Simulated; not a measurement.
# SiH3+ (singlet): wave-function methods side by side at distance Si1–H3 = 3.185 Å, aug-cc-pVDZ

How much of the correlation energy of SiH3+ (singlet) does each wave-function method recover here?

Method: aug-cc-pVDZ, core rule «outside noble gas», up to 5 orbitals frozen; program: unnamed code, Gaussian basis.

To be run: UHF; CCSD(T) on RHF; CCSD(T) on UHF; BCCD(T) on RHF; CISD; CCSDT(Q) on RHF; CCSDT(Q) on UHF; CCSDTQ on RHF; CASSCF and MRCISD+Q, 2 electrons in 2 orbitals; CASSCF and NEVPT2, 2 electrons in 2 orbitals; CASSCF and MRCISD+Q, 6 electrons in 7 orbitals; CASSCF and NEVPT4(SD), 6 electrons in 7 orbitals; CASSCF and NEVPT2, 6 electrons in 7 orbitals; Full CI.

6 further runs of the same task are left out: 6 for a known fault of the program.

### 1 The system

The geometry derives from a PBE0/def2-TZVP stationary point (not a proven minimum). One bond is set to the value named and the two fragments are kept rigid.

4 atoms, charge 1, spin multiplicity 1.

Atoms are counted from 1 here; the program's logs count them from 0.

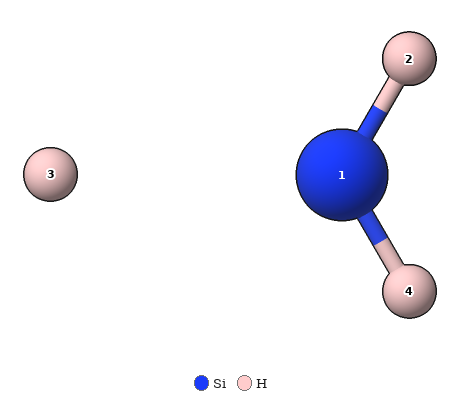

The structure; silicon blue, hydrogen pink; atoms are numbered from 1 in the order of the file.

Geometry (Å):

```
atom    x (Å)    y (Å)    z (Å)
 Si1   0.0282  -0.0478   0.0001
  H2   1.5002  -0.0336   0.0000
  H3  -1.5909   2.6950  -0.0062
  H4  -0.6954  -1.3296   0.0031
```

In the tables R marks a restricted determinant and U an unrestricted one; 'pair' is the active space of 2 electrons in 2 orbitals; 'valence' is the active space of 6 electrons in 7 orbitals; energies count from the table's Hartree-Fock row.

### 2 UHF

File in.yaml:

```yaml
crystal:
  periodic: [false, false, false]
  atoms:
    - {symbol: Si, position_ang: [0.028214, -0.047794, 0.000110]}
    - {symbol: H, position_ang: [1.500156, -0.033567, 0.000014]}
    - {symbol: H, position_ang: [-1.590872, 2.694968, -0.006176]}
    - {symbol: H, position_ang: [-0.695436, -1.329645, 0.003111]}
basis:
  gaussian: {orbitals: aug-cc-pVDZ}
total_charge: 1
magnetization: {spin_polarized: true, initial_magnetization: 0}
hamiltonian: {xc: hf}
output: {orbitals: {seedname: orbitals}}
```

The run is started by

```
$ dft run in.yaml --threads 1 --pin off --events-out ev --progress --plain --max-ram 4096MiB --backend cpu
```

What it wrote:

```text
Functional definition: HF
  name "HF"
  cite "Fock, Z. Phys. 61, 126 (1930) doi:10.1007/BF01340294"
  parent pbe
  exchange = exact_x
  correlation = 0
626 factors; their error is unknown
mean field evaluation 1: about -7893.5803 eV, gradient 7.7e0 eV
mean field evaluation 2: about -7894.7347 eV, gradient 4.7e0 eV
mean field evaluation 4: about -7894.9977 eV, gradient 1.3e-1 eV
mean field evaluation 8: about -7895.2877 eV, gradient 8.0e-5 eV
mean field evaluation 16: about -7897.6067 eV, gradient 3.3e-3 eV
mean field evaluation 32: about -7897.4546 eV, gradient 2.5e0 eV
mean field -7897.60678051 eV, -290.2316959936 hartree, gradient 2.8e-5 eV, S^2 0.955947; 2 other end points of the search recorded, 0 dependent functions left out
reference -7897.60678051 eV, -290.2316959936 hartree; 8, 8 occupied and 46, 46 virtual orbitals, 626 factors
Total energy: -7897.60678051 eV, -290.2316959936 hartree
```

It took 0.48 s on 1 thread of AMD EPYC 7R13, shared host.

From the report: ⟨S²⟩ of the determinant 0.956 (pure singlet: 0.00). The determinant is far from a pure spin state, so its energy mixes those of several spin states (harmless only where they are near-degenerate, as at dissociation).

The unrestricted solution breaks the spin symmetry, so the restricted determinant is unstable here.

### 3 CCSD(T) on RHF

Changes to in.yaml since step 2:

```diff
@@ -10,4 +10,4 @@
 total_charge: 1
-magnetization: {spin_polarized: true, initial_magnetization: 0}
-hamiltonian: {xc: hf}
-output: {orbitals: {seedname: orbitals}}
+magnetization: {spin_polarized: false}
+correlation: {method: ccsd_t, electrons: outside_noble_gas}
+output: {forces: true}
```

Launched as before.

What it wrote (excerpt; [...] marks lines left out):

```text
Functional definition: HF
  name "HF"
  cite "Fock, Z. Phys. 61, 126 (1930) doi:10.1007/BF01340294"
  parent pbe
[...]
529 factors; integrals over basis functions are off by at most 7.7e-4 eV
[...]
mean field -7895.28780699 eV, -290.1464752887 hartree, gradient 5.3e-7 eV, S^2 0.000000; 2 other end points of the search recorded, 0 dependent functions left out; unrestricted orbitals would lower it
determinant -7895.28780699 eV, -290.1464752887 hartree, with singles and doubles -7899.87371141 eV, -290.3150041676 hartree
determinant -7891.83514772 eV, -290.0195924009 hartree, with singles and doubles -7897.22344435 eV, -290.2176086496 hartree
[...]
unrestricted determinant -7897.60688526 eV, -290.2316998431 hartree, S^2 0.9559
5 core orbitals not correlated: weight in the atoms' cores, before any rotation towards them, 1.000 or more for the frozen orbitals, at most 0.000 for the correlated occupied ones
reference -7895.28780699 eV, -290.1464752887 hartree; 3, 3 occupied and 46, 46 virtual orbitals, 529 factors
second order -3.14223433 eV of doubles, -0.00000000 eV of singles
cycle   1  -3.51061618 eV  change   -8.7e-1 eV  update   1.3e-1
[...]
cycle  14  -4.61533025 eV  change   -2.7e-8 eV  update   4.7e-7
perturbative correction -0.22704463 eV, -0.0083437363 hartree
WARN: these amplitudes may be one of several solutions (largest doubles amplitude 0.55, level shift 3.09 eV)
[...]
Total energy: -7900.13018187 eV, -290.3244292832 hartree
Atom 0 at     0.028214    -0.047794     0.000110 Å, force    -0.514337     0.871297    -0.001997 eV/Å
Atom 1 at     1.500156    -0.033567     0.000014 Å, force     0.425131     0.004664    -0.000029 eV/Å
Atom 2 at    -1.590872     2.694968    -0.006176 Å, force     0.298698    -0.506000     0.001160 eV/Å
Atom 3 at    -0.695436    -1.329645     0.003111 Å, force    -0.209493    -0.369960     0.000866 eV/Å
Dipole moment:     0.019588    -0.033182     0.000076 e Å
```

It took 2.2 s on 1 thread of AMD EPYC 7R13, shared host.

From the report: correlation -4.8424 eV; T1 0.059; largest double amplitude 0.55. The report flags that the cluster equations may have other roots.

### 4 CCSD(T) on UHF

Changes to in.yaml since step 3:

```diff
@@ -10,3 +10,3 @@
 total_charge: 1
-magnetization: {spin_polarized: false}
+magnetization: {spin_polarized: true, initial_magnetization: 0}
 correlation: {method: ccsd_t, electrons: outside_noble_gas}
```

Launched as before.

What it wrote (excerpt; [...] marks lines left out):

```text
Functional definition: HF
  name "HF"
  cite "Fock, Z. Phys. 61, 126 (1930) doi:10.1007/BF01340294"
  parent pbe
[...]
529 factors; integrals over basis functions are off by at most 7.7e-4 eV
[...]
mean field -7897.60688526 eV, -290.2316998431 hartree, gradient 2.9e-6 eV, S^2 0.955947; 6 other end points of the search recorded, 0 dependent functions left out
determinant -7897.60688526 eV, -290.2316998431 hartree, with singles and doubles -7899.95371166 eV, -290.3179441225 hartree
determinant -7895.47129917 eV, -290.1532185020 hartree, with singles and doubles -7898.03665833 eV, -290.2474937120 hartree
determinant -7895.28780699 eV, -290.1464752887 hartree, with singles and doubles -7899.90712240 eV, -290.3162319987 hartree
5 core orbitals not correlated: weight in the atoms' cores, before any rotation towards them, 1.000 or more for the frozen orbitals, at most 0.000 for the correlated occupied ones
reference -7897.60688526 eV, -290.2316998431 hartree; 3, 3 occupied and 46, 46 virtual orbitals, 529 factors
second order -1.74946109 eV of doubles, -0.00000000 eV of singles
cycle   1  -2.33766528 eV  change   -8.4e-2 eV  update   1.5e-2
[...]
cycle  15  -2.37652678 eV  change    1.8e-7 eV  update   9.4e-7
perturbative correction -0.05920240 eV, -0.0021756480 hartree
WARN: the results are in doubt because among natural orbitals full CI differs from the method by -0.081 eV
[...]
Total energy: -7900.04261444 eV, -290.3212112395 hartree
Atom 0 at     0.028214    -0.047794     0.000110 Å, force    -0.493223     0.835529    -0.001915 eV/Å
Atom 1 at     1.500156    -0.033567     0.000014 Å, force     0.424482     0.011847    -0.000046 eV/Å
Atom 2 at    -1.590872     2.694968    -0.006176 Å, force     0.284208    -0.481454     0.001103 eV/Å
Atom 3 at    -0.695436    -1.329645     0.003111 Å, force    -0.215468    -0.365922     0.000857 eV/Å
Dipole moment:     0.026625    -0.045103     0.000103 e Å
In doubt: among natural orbitals full CI differs from the method by -0.081 eV
```

Run time: 4.9 s. Hardware: 1 thread of AMD EPYC 7R13, shared host.

From the report: ⟨S²⟩ of the determinant 0.956 (pure singlet: 0.00); correlation -2.4357 eV; T1 0.031; largest double amplitude 0.14. The determinant is far from a pure spin state, so its energy mixes those of several spin states (harmless only where they are near-degenerate, as at dissociation). Mind the lines of doubt at the end of the log.

### 5 BCCD(T) on RHF

Changes to in.yaml since step 4:

```diff
@@ -10,4 +10,3 @@
 total_charge: 1
-magnetization: {spin_polarized: true, initial_magnetization: 0}
-correlation: {method: ccsd_t, electrons: outside_noble_gas}
-output: {forces: true}
+magnetization: {spin_polarized: false}
+correlation: {method: bccd_t, electrons: outside_noble_gas}
```

Launched as before.

What it wrote (excerpt; [...] marks lines left out):

```text
Functional definition: HF
  name "HF"
  cite "Fock, Z. Phys. 61, 126 (1930) doi:10.1007/BF01340294"
  parent pbe
[...]
529 factors; integrals over basis functions are off by at most 7.7e-4 eV
[...]
mean field -7895.28780699 eV, -290.1464752887 hartree, gradient 5.3e-7 eV, S^2 0.000000; 2 other end points of the search recorded, 0 dependent functions left out; unrestricted orbitals would lower it
determinant -7895.28780699 eV, -290.1464752887 hartree, with singles and doubles -7899.87371141 eV, -290.3150041676 hartree
determinant -7891.83514772 eV, -290.0195924009 hartree, with singles and doubles -7897.22344435 eV, -290.2176086496 hartree
[...]
unrestricted determinant -7897.60688526 eV, -290.2316998431 hartree, S^2 0.9559
5 core orbitals not correlated: weight in the atoms' cores, before any rotation towards them, 1.000 or more for the frozen orbitals, at most 0.000 for the correlated occupied ones
reference -7895.28780699 eV, -290.1464752887 hartree; 3, 3 occupied and 46, 46 virtual orbitals, 529 factors
second order -3.14223433 eV of doubles, -0.00000000 eV of singles
cycle   1  -3.54389753 eV  change   -9.0e-1 eV  update   1.3e-1
[...]
cycle  14  -4.61542160 eV  change    2.8e-7 eV  update   6.6e-7
perturbative correction -0.22423044 eV, -0.0082403167 hartree
WARN: these amplitudes may be one of several solutions (largest doubles amplitude 0.53, level shift 3.09 eV)
Total energy: -7900.12745903 eV, -290.3243292206 hartree
```

It took 2.2 s on 1 thread of AMD EPYC 7R13, shared host.

From the report: correlation -4.8397 eV; largest double amplitude 0.53. The report flags that the cluster equations may have other roots.

### 6 CISD

Changes to in.yaml since step 5:

```diff
@@ -10,3 +10,2 @@
 total_charge: 1
-magnetization: {spin_polarized: false}
-correlation: {method: bccd_t, electrons: outside_noble_gas}
+correlation: {active_space: {ras: {orbitals: [3, 0, 46], electrons: 6, max_holes: 2, max_particles: 2}, fixed_orbitals: true}}
```

Same command.

What it wrote:

```text
Functional definition: HF
  name "HF"
  cite "Fock, Z. Phys. 61, 126 (1930) doi:10.1007/BF01340294"
  parent pbe
  exchange = exact_x
  correlation = 0
529 factors; integrals over basis functions are off by at most 7.7e-4 eV
mean field evaluation 1: about -7893.8689 eV, gradient 1.1e1 eV
mean field evaluation 2: about -7893.8683 eV, gradient 1.1e1 eV
mean field evaluation 4: about -7895.2653 eV, gradient 1.5e0 eV
mean field evaluation 8: about -7895.2878 eV, gradient 2.2e-4 eV
mean field evaluation 16: about -7891.8351 eV, gradient 2.0e-4 eV
mean field -7895.28780699 eV, -290.1464752887 hartree, gradient 5.3e-7 eV, S^2 0.000000; 2 other end points of the search recorded, 0 dependent functions left out
reference -7895.28780699 eV, -290.1464752887 hartree; 8, 8 occupied and 46, 46 virtual orbitals, 529 factors
state -7899.43547833 eV, -290.2988993988 hartree
Total energy: -7899.43547833 eV, -290.2988993988 hartree
```

It took 1.1 s on 1 thread of AMD EPYC 7R13, shared host.

From the report: 7,609 determinants.

### 7 CCSDT(Q) on RHF

Changes to in.yaml since step 6:

```diff
@@ -10,2 +10,3 @@
 total_charge: 1
-correlation: {active_space: {ras: {orbitals: [3, 0, 46], electrons: 6, max_holes: 2, max_particles: 2}, fixed_orbitals: true}}
+magnetization: {spin_polarized: false}
+correlation: {method: ccsdt_q, electrons: outside_noble_gas}
```

Launched as before.

What it wrote (excerpt; [...] marks lines left out):

```text
Functional definition: HF
  name "HF"
  cite "Fock, Z. Phys. 61, 126 (1930) doi:10.1007/BF01340294"
  parent pbe
[...]
921 factors; integrals over basis functions are off by at most 2.0e-7 eV
[...]
mean field -7895.28781670 eV, -290.1464756456 hartree, gradient 5.2e-7 eV, S^2 0.000000; 2 other end points of the search recorded, 0 dependent functions left out; unrestricted orbitals would lower it
determinant -7895.28781670 eV, -290.1464756456 hartree, with singles and doubles -7899.87373297 eV, -290.3150049599 hartree
determinant -7891.83515728 eV, -290.0195927522 hartree, with singles and doubles -7897.22344767 eV, -290.2176087717 hartree
[...]
unrestricted determinant -7897.60689633 eV, -290.2317002499 hartree, S^2 0.9559
5 core orbitals not correlated: weight in the atoms' cores, before any rotation towards them, 1.000 or more for the frozen orbitals, at most 0.000 for the correlated occupied ones
reference -7895.28781670 eV, -290.1464756456 hartree; 3, 3 occupied and 46, 46 virtual orbitals, 921 factors
second order -3.14224670 eV of doubles, -0.00000000 eV of singles
cycle   1  -3.51060997 eV  change   -8.7e-1 eV  update   1.3e-1
[...]
cycle  20  -4.86066048 eV  change    9.1e-8 eV  update   4.3e-8
perturbative correction -0.01159273 eV, -0.0004260251 hartree
WARN: these amplitudes may be one of several solutions (largest doubles amplitude 0.61, level shift 3.09 eV)
Total energy: -7900.16006992 eV, -290.3255276487 hartree
```

Run time: 11 s. Hardware: 1 thread of AMD EPYC 7R13, shared host.

From the report: correlation -4.8723 eV; T1 0.067; largest double amplitude 0.61. The report flags that the cluster equations may have other roots.

### 8 CCSDT(Q) on UHF

Changes to in.yaml since step 7:

```diff
@@ -10,3 +10,3 @@
 total_charge: 1
-magnetization: {spin_polarized: false}
+magnetization: {spin_polarized: true, initial_magnetization: 0}
 correlation: {method: ccsdt_q, electrons: outside_noble_gas}
```

Launched as before.

What it wrote (excerpt; [...] marks lines left out):

```text
Functional definition: HF
  name "HF"
  cite "Fock, Z. Phys. 61, 126 (1930) doi:10.1007/BF01340294"
  parent pbe
[...]
921 factors; integrals over basis functions are off by at most 2.0e-7 eV
[...]
mean field -7897.60689633 eV, -290.2317002500 hartree, gradient 3.2e-6 eV, S^2 0.955947; 6 other end points of the search recorded, 0 dependent functions left out
determinant -7897.60689633 eV, -290.2317002500 hartree, with singles and doubles -7899.95371870 eV, -290.3179443813 hartree
determinant -7895.47130968 eV, -290.1532188882 hartree, with singles and doubles -7898.03666659 eV, -290.2474940157 hartree
determinant -7895.28781670 eV, -290.1464756456 hartree, with singles and doubles -7899.90714253 eV, -290.3162327388 hartree
5 core orbitals not correlated: weight in the atoms' cores, before any rotation towards them, 1.000 or more for the frozen orbitals, at most 0.000 for the correlated occupied ones
reference -7897.60689633 eV, -290.2317002500 hartree; 3, 3 occupied and 46, 46 virtual orbitals, 921 factors
second order -1.74946723 eV of doubles, -0.00000000 eV of singles
cycle   1  -2.15097565 eV  change   -4.0e-1 eV  update   5.4e-2
[...]
cycle  30  -2.53778404 eV  change   -7.3e-8 eV  update   6.2e-8
perturbative correction -0.01438794 eV, -0.0005287470 hartree
WARN: these amplitudes may be one of several solutions (largest doubles amplitude 0.51, level shift 0.00 eV)
Total energy: -7900.15906831 eV, -290.3254908403 hartree
```

It took 28 s on 1 thread of AMD EPYC 7R13, shared host; peak memory 0.36 GiB.

From the report: ⟨S²⟩ of the determinant 0.956 (pure singlet: 0.00); correlation -2.5522 eV; T1 0.084; largest double amplitude 0.51. The determinant is far from a pure spin state, so its energy mixes those of several spin states (harmless only where they are near-degenerate, as at dissociation). The report flags that the cluster equations may have other roots.

### 9 CCSDTQ on RHF

Changes to in.yaml since step 8:

```diff
@@ -10,3 +10,3 @@
 total_charge: 1
-magnetization: {spin_polarized: true, initial_magnetization: 0}
-correlation: {method: ccsdt_q, electrons: outside_noble_gas}
+magnetization: {spin_polarized: false}
+correlation: {method: ccsdtq, electrons: outside_noble_gas}
```

The run is started by

```
$ dft run in.yaml --threads 2 --pin off --events-out ev --progress --plain --max-ram 24576MiB --backend cuda --devices 0, --max-vram 18GiB
```

What it wrote (excerpt; [...] marks lines left out):

```text
Functional definition: HF
  name "HF"
  cite "Fock, Z. Phys. 61, 126 (1930) doi:10.1007/BF01340294"
  parent pbe
[...]
921 factors; integrals over basis functions are off by at most 2.0e-7 eV
[...]
mean field -7895.28781670 eV, -290.1464756456 hartree, gradient 5.2e-7 eV, S^2 0.000000; 2 other end points of the search recorded, 0 dependent functions left out; unrestricted orbitals would lower it
determinant -7895.28781670 eV, -290.1464756456 hartree, with singles and doubles -7899.87371365 eV, -290.3150042498 hartree
determinant -7891.83515728 eV, -290.0195927522 hartree, with singles and doubles -7897.22344441 eV, -290.2176086518 hartree
[...]
unrestricted determinant -7897.60689633 eV, -290.2317002499 hartree, S^2 0.9559
5 core orbitals not correlated: weight in the atoms' cores, before any rotation towards them, 1.000 or more for the frozen orbitals, at most 0.000 for the correlated occupied ones
reference -7895.28781670 eV, -290.1464756456 hartree; 3, 3 occupied and 46, 46 virtual orbitals, 921 factors
second order -3.14224670 eV of doubles, -0.00000000 eV of singles
cycle   1  -3.51060997 eV  change   -8.7e-1 eV  update   1.3e-1
[...]
cycle  21  -4.87272787 eV  change   -2.0e-7 eV  update   1.2e-7
WARN: these amplitudes may be one of several solutions (largest doubles amplitude 0.61, level shift 3.09 eV)
Total energy: -7900.16054458 eV, -290.3255450921 hartree
```

It took 14 s on 1 × H100 (card shared with other runs) with 2 threads of AMD EPYC 7R13, shared host; peak host memory 0.81 GiB.

From the report: correlation -4.8727 eV; T1 0.067; largest double amplitude 0.61. The report flags that the cluster equations may have other roots.

### 10 CASSCF and MRCISD+Q, 2 electrons in 2 orbitals

Changes to in.yaml since step 9:

```diff
@@ -10,3 +10,2 @@
 total_charge: 1
-magnetization: {spin_polarized: false}
-correlation: {method: ccsdtq, electrons: outside_noble_gas}
+correlation: {method: fic_mrcisd_q, electrons: outside_noble_gas, active_space: {window: {electrons: 2, orbitals: 2}}}
```

The command is unchanged.

What it wrote (excerpt; [...] marks lines left out):

```text
Functional definition: HF
  name "HF"
  cite "Fock, Z. Phys. 61, 126 (1930) doi:10.1007/BF01340294"
  parent pbe
[...]
529 factors; integrals over basis functions are off by at most 7.7e-4 eV
[...]
mean field -7895.28780699 eV, -290.1464752887 hartree, gradient 5.3e-7 eV, S^2 0.000000; 2 other end points of the search recorded, 0 dependent functions left out; unrestricted orbitals would lower it
reference -7895.28780699 eV, -290.1464752887 hartree; 8, 8 occupied and 46, 46 virtual orbitals, 529 factors
state -7897.72968336 eV, -290.2362125902 hartree
contracted CI cycle   1: correlation 0.00000000 eV, 0.0000000000 hartree, residual 1.10e1 eV
contracted CI cycle   2: correlation -2.23660420 eV, -0.0821936884 hartree, residual 1.76e0 eV
contracted CI cycle   3: correlation -2.30486662 eV, -0.0847022859 hartree, residual 4.83e-1 eV
contracted CI cycle   4: correlation -2.31112310 eV, -0.0849322074 hartree, residual 1.76e-1 eV
contracted CI cycle   5: correlation -2.31180719 eV, -0.0849573472 hartree, residual 5.63e-2 eV
contracted CI cycle   6: correlation -2.31187479 eV, -0.0849598314 hartree, residual 1.83e-2 eV
contracted CI cycle   7: correlation -2.31188174 eV, -0.0849600870 hartree, residual 5.30e-3 eV
contracted CI cycle   8: correlation -2.31188236 eV, -0.0849601097 hartree, residual 1.86e-3 eV
contracted CI cycle   9: correlation -2.31188243 eV, -0.0849601122 hartree, residual 4.99e-4 eV
state -7897.72968336 eV, -290.2362125902 hartree; corrected -7900.17554684 eV, -290.3260964151 hartree
Total energy: -7900.17554684 eV, -290.3260964151 hartree
```

Wall time 10 s (1 × H100 (card shared with other runs) with 2 threads of AMD EPYC 7R13, shared host); peak host memory 0.78 GiB.

From the report: 4 determinants; active occupations 1.43, 0.57.

### 11 CASSCF and NEVPT2, 2 electrons in 2 orbitals

Changes to in.yaml since step 10:

```diff
@@ -10,2 +10,2 @@
 total_charge: 1
-correlation: {method: fic_mrcisd_q, electrons: outside_noble_gas, active_space: {window: {electrons: 2, orbitals: 2}}}
+correlation: {method: sc_nevpt2, electrons: outside_noble_gas, active_space: {window: {electrons: 2, orbitals: 2}}}
```

The run is started by

```
$ dft run in.yaml --threads 1 --pin off --events-out ev --progress --plain --max-ram 4096MiB --backend cpu
```

What it wrote:

```text
Functional definition: HF
  name "HF"
  cite "Fock, Z. Phys. 61, 126 (1930) doi:10.1007/BF01340294"
  parent pbe
  exchange = exact_x
  correlation = 0
529 factors; integrals over basis functions are off by at most 7.7e-4 eV
mean field evaluation 1: about -7893.8689 eV, gradient 1.1e1 eV
mean field evaluation 2: about -7893.8683 eV, gradient 1.1e1 eV
mean field evaluation 4: about -7895.2653 eV, gradient 1.5e0 eV
mean field evaluation 8: about -7895.2878 eV, gradient 2.2e-4 eV
mean field evaluation 16: about -7891.8351 eV, gradient 2.0e-4 eV
mean field -7895.28780699 eV, -290.1464752887 hartree, gradient 5.3e-7 eV, S^2 0.000000; 2 other end points of the search recorded, 0 dependent functions left out; unrestricted orbitals would lower it
reference -7895.28780699 eV, -290.1464752887 hartree; 8, 8 occupied and 46, 46 virtual orbitals, 529 factors
state -7897.72968336 eV, -290.2362125902 hartree
state -7897.72968336 eV, -290.2362125902 hartree; corrected -7899.50838523 eV, -290.3015786781 hartree
Total energy: -7899.50838523 eV, -290.3015786781 hartree
```

Wall time 0.94 s (1 thread of AMD EPYC 7R13, shared host).

From the report: 4 determinants; active occupations 1.43, 0.57.

[end of part 1 of 2]
